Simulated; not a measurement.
# LaNbO4 (C2/c): the host for defect calculations, part 3 of 3

Aim: the runs on the perfect crystal LaNbO4 (C2/c) that a defect calculation needs first.

Plane-wave PAW DFT, LDA; single point of the host's primitive cell on a dense mesh (the session's first sound run).

So far: Set-up; Primitive cell on a dense mesh; Self-consistent run; Defect free supercell relaxed from its symmetric sites.

## 5. Defect free supercell relaxed from displaced atoms

This step: plane-wave PAW DFT, LDA; relaxation of the defect-free supercell from random displacements, a test of the host's stability.

File pristine.rattled/input.yaml:

```yaml
crystal:
  lattice:
    - [-3.2996858865, 11.2667531525, 3.8901159633]
    - [7.7159222025, 0.0, 7.9188378919]
    - [7.1576469877, 11.2667531525, 0.0693029827]
  atoms:
    - { symbol: La, position: [0.0592742016, 0.3453628992, 0.3092742016] }
    - { symbol: La, position: [0.0592742016, 0.3453628992, 0.8092742016] }
    - { symbol: La, position: [0.5592742016, 0.0953628992, 0.3092742016] }
    - { symbol: La, position: [0.5592742016, 0.0953628992, 0.8092742016] }
    - { symbol: La, position: [0.4407257984, 0.4046371008, 0.1907257984] }
    - { symbol: La, position: [0.4407257984, 0.4046371008, 0.6907257984] }
    - { symbol: La, position: [0.9407257984, 0.1546371008, 0.1907257984] }
    - { symbol: La, position: [0.9407257984, 0.1546371008, 0.6907257984] }
    - { symbol: Nb, position: [0.3259367355, 0.2120316322, 0.0759367355] }
    - { symbol: Nb, position: [0.3259367355, 0.2120316322, 0.5759367355] }
    - { symbol: Nb, position: [0.8259367355, 0.4620316322, 0.0759367355] }
    - { symbol: Nb, position: [0.8259367355, 0.4620316322, 0.5759367355] }
    - { symbol: Nb, position: [0.1740632645, 0.0379683678, 0.4240632645] }
    - { symbol: Nb, position: [0.1740632645, 0.0379683678, 0.9240632645] }
    - { symbol: Nb, position: [0.6740632645, 0.2879683678, 0.4240632645] }
    - { symbol: Nb, position: [0.6740632645, 0.2879683678, 0.9240632645] }
    - { symbol: O, position: [0.2517589676, 0.025113359, 0.2177623064] }
    - { symbol: O, position: [0.2517589676, 0.025113359, 0.7177623064] }
    - { symbol: O, position: [0.7517589676, 0.275113359, 0.2177623064] }
    - { symbol: O, position: [0.7517589676, 0.275113359, 0.7177623064] }
    - { symbol: O, position: [0.4677623064, 0.365126004, 0.0017589676] }
    - { symbol: O, position: [0.4677623064, 0.365126004, 0.5017589676] }
    - { symbol: O, position: [0.9677623064, 0.115126004, 0.0017589676] }
    - { symbol: O, position: [0.9677623064, 0.115126004, 0.5017589676] }
    - { symbol: O, position: [0.2482410324, 0.224886641, 0.2822376936] }
    - { symbol: O, position: [0.2482410324, 0.224886641, 0.7822376936] }
    - { symbol: O, position: [0.7482410324, 0.474886641, 0.2822376936] }
    - { symbol: O, position: [0.7482410324, 0.474886641, 0.7822376936] }
    - { symbol: O, position: [0.0322376936, 0.384873996, 0.4982410324] }
    - { symbol: O, position: [0.0322376936, 0.384873996, 0.9982410324] }
[... 60 atom lines left out ...]
    - { symbol: O, position: [0.609121994, 0.7764319224, 0.0964365199] }
    - { symbol: O, position: [0.609121994, 0.7764319224, 0.5964365199] }
    - { symbol: O, position: [0.3464365199, 0.9957888206, 0.359121994] }
    - { symbol: O, position: [0.3464365199, 0.9957888206, 0.859121994] }
    - { symbol: O, position: [0.8464365199, 0.7457888206, 0.359121994] }
    - { symbol: O, position: [0.8464365199, 0.7457888206, 0.859121994] }
basis:
  ecutwfc: 420
  xc_grid: 2
hamiltonian:
  xc: lda
kpoints:
  mp_grid: { grid: [1, 1, 1] }
scf:
  occupations: { method: fermi_dirac, width: 0.01 }
  max_iter: 80
output:
  forces: true
relax:
  f_tol: 0.01
  max_steps: 120
  random_displacement: { amplitude: 0.08, seed: 57 }
checkpoint:
  write: "../pristine.rattled.run"
  compress: false
  write_wavefunctions: false
  write_every: 100000
```

Launch:

```bash
$ dft run input.yaml --threads 4 --pin off --max-ram 7536MiB --backend cpu --events-out ev --progress --plain --runs-dir out
```

Numbers of over 12 decimals in the logs are rounded to 6 here.

Output:

```text
[...]
Crystal: 96 atoms, lattice volume = 1265.155 Å³
Basis set: ecut = 420 eV, 24725 PW (Γ), exchange–correlation on 180×150×180 points (8 copies of the dense FFT grid, shifted against one another)
Bands: 480, of which v1, the nominal top of the filled ones, is band 384 counted from 1 (383 counted from 0)
Symmetry: 1 space group operations
k-points: 1
[...]
SCF iter   1: F=—  HF=-203980.130966 eV  |F-HF|=—  |Δ(HF+E_count)|=         —  Δρ=1.77e-2  dr2=3.67e0  ethr=1.77e-3  ⟨swp⟩=6.0  Hψ=1768  notcnv=0  defer=68
[...]
SCF iter   8: F=-203979.305022 eV  HF=-203979.305022 eV  |F-HF|=3.39e-7  |Δ(HF+E_count)|=   1.40e-5  Δρ=1.42e-5  dr2=2.40e-6  ethr=3.26e-10  ⟨swp⟩=4.0  Hψ=1889  notcnv=0
SCF 1 converged in 8 iterations: F = -203979.305022 eV  dr2 = 2.40e-6
[...]
relax step   1: F+E_penalty+E_count = -203979.30502194 eV  Δ(F+E_penalty+E_count) = +0.000e0 eV  max|allowed force component| = 4.135e0 eV/Å  Δτ_max = 0.0000 Å  (8 SCF iters, dr2 threshold 2.50e-6 eV, accepted)
[...]
relax step   2: F+E_penalty+E_count = -203982.27576050 eV  Δ(F+E_penalty+E_count) = -2.971e0 eV  max|allowed force component| = 1.937e0 eV/Å  Δτ_max = 0.1975 Å  (7 SCF iters, dr2 threshold 1.00e-4 eV, accepted)
relax step   3: F+E_penalty+E_count = -203984.03045117 eV  Δ(F+E_penalty+E_count) = -1.755e0 eV  max|allowed force component| = 2.015e-1 eV/Å  Δτ_max = 0.1240 Å  (7 SCF iters, dr2 threshold 1.00e-4 eV, accepted)
relax step   4: F+E_penalty+E_count = -203984.05238435 eV  Δ(F+E_penalty+E_count) = -2.193e-2 eV  max|allowed force component| = 3.297e-2 eV/Å  Δτ_max = 0.0309 Å  (7 SCF iters, dr2 threshold 2.54e-6 eV, accepted)
SCF iter   1: F=—  HF=-203984.051188 eV  |F-HF|=—  |Δ(HF+E_count)|=         —  Δρ=3.13e-4  dr2=7.16e-4  ethr=9.84e-7  ⟨swp⟩=2.0  Hψ=895  notcnv=0  defer=90
[...]
SCF iter   7: F=-203984.052995 eV  HF=-203984.052995 eV  |F-HF|=1.78e-9  |Δ(HF+E_count)|=   1.36e-8  Δρ=7.30e-7  dr2=9.08e-9  ethr=1.30e-11  ⟨swp⟩=4.0  Hψ=1253  notcnv=0
SCF 5 converged in 7 iterations: F = -203984.052995 eV  dr2 = 9.08e-9
relax step   5: F+E_penalty+E_count = -203984.05299530 eV  Δ(F+E_penalty+E_count) = -6.109e-4 eV  max|allowed force component| = 3.892e-3 eV/Å  Δτ_max = 0.0057 Å  (7 SCF iters, accepted)
SCF converged after 7 iterations
Free energy (F): -203984.052995 eV
[...]
Internal energy: -203984.052995 eV  (E = F + TS)
E sigma→0 (E₀):  -203984.052995 eV
Fermi energy:    11.150692 eV
[...]
--- Forces (eV/Å), atoms counted from 1 ---
  atom   1  La    -0.00041643    -0.00074260     0.00024059
  atom   2  La     0.00043081    -0.00088561     0.00015589
  atom   3  La     0.00221362    -0.00112473    -0.00087936
  atom   4  La     0.00053979    -0.00004070     0.00239402
  atom   5  La    -0.00180560     0.00051115    -0.00000452
  atom   6  La    -0.00169170    -0.00032861    -0.00009020
  atom   7  La     0.00008599     0.00144626    -0.00151532
  atom   8  La    -0.00092177     0.00190270    -0.00100822
  atom   9  Nb     0.00199772     0.00083900     0.00047809
  atom  10  Nb     0.00008153    -0.00119354    -0.00040969
  atom  11  Nb     0.00205294     0.00035127     0.00002441
  atom  12  Nb     0.00133359     0.00270741     0.00144727
  atom  13  Nb    -0.00285885     0.00164019     0.00127590
  atom  14  Nb    -0.00169213    -0.00013457    -0.00061863
  atom  15  Nb    -0.00389182    -0.00189567     0.00020607
  atom  16  Nb    -0.00209329     0.00110450    -0.00125937
  atom  17  O     -0.00117418     0.00167719    -0.00160563
  atom  18  O     -0.00120169     0.00022703     0.00077492
  atom  19  O     -0.00140794     0.00137948    -0.00031075
  atom  20  O      0.00046544    -0.00114981     0.00067176
  atom  21  O     -0.00272387    -0.00239491    -0.00031212
  atom  22  O     -0.00041955    -0.00056555     0.00011194
  atom  23  O     -0.00114346    -0.00068139    -0.00006139
  atom  24  O     -0.00223097    -0.00226834    -0.00143407
  atom  25  O      0.00171188    -0.00189330    -0.00076300
  atom  26  O      0.00218160    -0.00114509     0.00067480
  atom  27  O      0.00136632    -0.00070513     0.00053966
  atom  28  O      0.00093858    -0.00165734     0.00122868
  atom  29  O      0.00147790     0.00092665     0.00097944
  atom  30  O      0.00154589     0.00189395     0.00141079
  atom  31  O      0.00222245     0.00167430    -0.00000510
  atom  32  O      0.00248932     0.00129764     0.00088242
  atom  33  O      0.00220950     0.00234129    -0.00048596
  atom  34  O      0.00031550     0.00076612     0.00044125
  atom  35  O      0.00210367     0.00094855    -0.00124379
  atom  36  O      0.00119997     0.00148357    -0.00152676
  atom  37  O      0.00234742    -0.00129853    -0.00122892
  atom  38  O      0.00165884    -0.00032111     0.00041114
  atom  39  O     -0.00045898    -0.00084151     0.00023388
  atom  40  O      0.00154687    -0.00054584     0.00027810
[...]
atom  85  O      0.00101472    -0.00159168    -0.00127665
  atom  86  O      0.00125805    -0.00107571     0.00031669
  atom  87  O     -0.00054211     0.00019520    -0.00121166
  atom  88  O      0.00184131    -0.00144489    -0.00118162
  atom  89  O     -0.00144190    -0.00064048     0.00074447
  atom  90  O     -0.00135726    -0.00345360     0.00016552
  atom  91  O     -0.00235916    -0.00272808    -0.00059451
  atom  92  O     -0.00207930    -0.00044123    -0.00003667
  atom  93  O      0.00142595    -0.00041505     0.00096834
  atom  94  O     -0.00053708     0.00039203    -0.00107764
  atom  95  O     -0.00248135     0.00154522     0.00088927
  atom  96  O     -0.00252886     0.00142499    -0.00012825
  max |Σ_I F_I| component: 2.49e-5 eV/Å
--- Relaxed structure (5 steps of the walk, 5 accepted, 0 SCFs on fresh bases) ---
  F+E_penalty+E_count = -203984.05299530 eV   max|allowed force component| = 3.892e-3 eV/Å
  atoms:
    - { symbol: La, position: [0.059892, 0.345731, 0.308728] }
    - { symbol: La, position: [0.059889, 0.345737, 0.808726] }
    - { symbol: La, position: [0.559927, 0.095744, 0.308689] }
    - { symbol: La, position: [0.559869, 0.095707, 0.808745] }
    - { symbol: La, position: [0.441172, 0.405135, 0.190088] }
    - { symbol: La, position: [0.441162, 0.405128, 0.690102] }
    - { symbol: La, position: [0.941193, 0.155153, 0.190041] }
    - { symbol: La, position: [0.941175, 0.155130, 0.690069] }
    - { symbol: Nb, position: [0.326487, 0.212473, 0.075206] }
    - { symbol: Nb, position: [0.326486, 0.212459, 0.575206] }
    - { symbol: Nb, position: [0.826495, 0.462494, 0.075187] }
    - { symbol: Nb, position: [0.826475, 0.462452, 0.575210] }
    - { symbol: Nb, position: [0.174603, 0.038400, 0.423584] }
    - { symbol: Nb, position: [0.174591, 0.038397, 0.923588] }
    - { symbol: Nb, position: [0.674589, 0.288397, 0.423605] }
    - { symbol: Nb, position: [0.674573, 0.288397, 0.923593] }
    - { symbol: O, position: [0.252312, 0.025640, 0.217004] }
    - { symbol: O, position: [0.252340, 0.025620, 0.717002] }
    - { symbol: O, position: [0.752331, 0.275658, 0.216965] }
    - { symbol: O, position: [0.752341, 0.275611, 0.716988] }
    - { symbol: O, position: [0.468211, 0.365525, 0.001273] }
    - { symbol: O, position: [0.468228, 0.365499, 0.501254] }
    - { symbol: O, position: [0.968204, 0.115519, 0.001241] }
    - { symbol: O, position: [0.968214, 0.115534, 0.501268] }
    - { symbol: O, position: [0.248774, 0.225237, 0.281780] }
    - { symbol: O, position: [0.248758, 0.225229, 0.781781] }
    - { symbol: O, position: [0.748761, 0.475232, 0.281781] }
    - { symbol: O, position: [0.748740, 0.475225, 0.781792] }
    - { symbol: O, position: [0.032870, 0.385341, 0.497549] }
    - { symbol: O, position: [0.032865, 0.385361, 0.997525] }
    - { symbol: O, position: [0.532897, 0.135342, 0.497509] }
    - { symbol: O, position: [0.532859, 0.135338, 0.997526] }
    - { symbol: O, position: [0.391564, 0.223886, 0.402853] }
    - { symbol: O, position: [0.391540, 0.223890, 0.902869] }
    - { symbol: O, position: [0.891594, 0.473916, 0.402834] }
    - { symbol: O, position: [0.891587, 0.473944, 0.902824] }
    - { symbol: O, position: [0.154121, 0.254689, 0.140383] }
    - { symbol: O, position: [0.154097, 0.254641, 0.640416] }
    - { symbol: O, position: [0.654090, 0.004658, 0.140413] }
    - { symbol: O, position: [0.654096, 0.004658, 0.640408] }
    - { symbol: O, position: [0.109484, 0.026954, 0.095951] }
    - { symbol: O, position: [0.109539, 0.026976, 0.595921] }
    - { symbol: O, position: [0.609516, 0.276977, 0.095931] }
    - { symbol: O, position: [0.609536, 0.276991, 0.595931] }
    - { symbol: O, position: [0.346976, 0.496186, 0.358405] }
    - { symbol: O, position: [0.346978, 0.496232, 0.858382] }
    - { symbol: O, position: [0.846992, 0.246210, 0.358353] }
    - { symbol: O, position: [0.846964, 0.246209, 0.858377] }
    - { symbol: La, position: [0.059871, 0.845721, 0.308751] }
    - { symbol: La, position: [0.059923, 0.845733, 0.808696] }
    - { symbol: La, position: [0.559909, 0.595711, 0.308728] }
    - { symbol: La, position: [0.559893, 0.595739, 0.808724] }
    - { symbol: La, position: [0.441165, 0.905118, 0.190083] }
    - { symbol: La, position: [0.441188, 0.905125, 0.690062] }
    - { symbol: La, position: [0.941181, 0.655147, 0.190078] }
    - { symbol: La, position: [0.941173, 0.655137, 0.690069] }
    - { symbol: Nb, position: [0.326474, 0.712455, 0.075222] }
    - { symbol: Nb, position: [0.326501, 0.712450, 0.575170] }
    - { symbol: Nb, position: [0.826481, 0.962460, 0.075186] }
    - { symbol: Nb, position: [0.826486, 0.962474, 0.575203] }
    - { symbol: Nb, position: [0.174582, 0.538391, 0.423619] }
    - { symbol: Nb, position: [0.174589, 0.538423, 0.923594] }
    - { symbol: Nb, position: [0.674575, 0.788404, 0.423591] }
    - { symbol: Nb, position: [0.674582, 0.788397, 0.923608] }
    - { symbol: O, position: [0.252312, 0.525613, 0.217016] }
    - { symbol: O, position: [0.252325, 0.525637, 0.717018] }
    - { symbol: O, position: [0.752321, 0.775634, 0.216998] }
    - { symbol: O, position: [0.752316, 0.775636, 0.716987] }
    - { symbol: O, position: [0.468199, 0.865516, 0.001270] }
    - { symbol: O, position: [0.468234, 0.865496, 0.501218] }
    - { symbol: O, position: [0.968232, 0.615537, 0.001253] }
    - { symbol: O, position: [0.968211, 0.615501, 0.501279] }
[...]
- { symbol: O, position: [0.154105, 0.754685, 0.140415] }
    - { symbol: O, position: [0.154104, 0.754634, 0.640408] }
    - { symbol: O, position: [0.654122, 0.504724, 0.140366] }
    - { symbol: O, position: [0.654108, 0.504667, 0.640400] }
    - { symbol: O, position: [0.109500, 0.526975, 0.095951] }
    - { symbol: O, position: [0.109550, 0.526978, 0.595948] }
    - { symbol: O, position: [0.609540, 0.776994, 0.095935] }
    - { symbol: O, position: [0.609497, 0.776973, 0.595940] }
    - { symbol: O, position: [0.346978, 0.996164, 0.358390] }
    - { symbol: O, position: [0.346994, 0.996224, 0.858362] }
    - { symbol: O, position: [0.846952, 0.746204, 0.358406] }
    - { symbol: O, position: [0.846983, 0.746236, 0.858361] }
```

It took 33 s on 4 threads of Intel Xeon Platinum 8488C (Sapphire Rapids), shared host; peak memory 2 GiB.

Relaxation path:

| step | energy less that of the first step (eV) | largest force component (eV/Å) |
| --- | --- | --- |
| 1 | 0.0000 | 4.1350 |
| 2 | -2.9707 | 1.9371 |
| 3 | -4.7254 | 0.2015 |
| 4 | -4.7474 | 0.0330 |
| 5 | -4.7480 | 0.0039 |

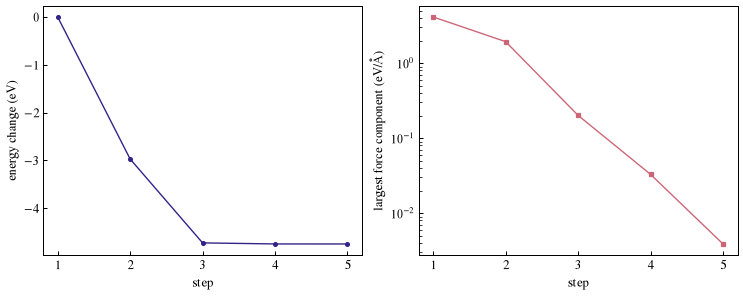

Energy and largest force along the relaxation.

The relaxation ends 49 meV an atom lower than the displaced start, with a largest force component of 0.0039 eV/Å.

## 6. What came out

| Property | Result |
| --- | --- |
| supercell relaxed in its symmetry less the displaced and relaxed one | 0.000 eV |
| energy an atom at the zone centre alone less that on the dense mesh | 0.000 eV |

**Reading.** Step 5: The energy fell by 4.748 eV from the randomly displaced start; the atoms end within 0.005 Å of the sites as typed, once the mean shift is taken out. The displaced cell ends within 0.01 eV of the symmetric one relaxed in its symmetry, so no lower structure shows in this supercell. All at zero temperature.

[Logs are printed without paths, hosts, clocks, repeated set-up lines and the standing remarks that a program may print on its own settings, such as how far it seeks lower states.]

[Hosts, paths, dates, database ids (printed as entryN), source tags and the programs' standing remarks are cut or masked in the printed files.]

[Runs of the host that timed out are not shown.]

[For some hosts the program warned that the k-mesh of the response run may be too coarse for force constants and the static dielectric constant; such warnings are not always shown.]
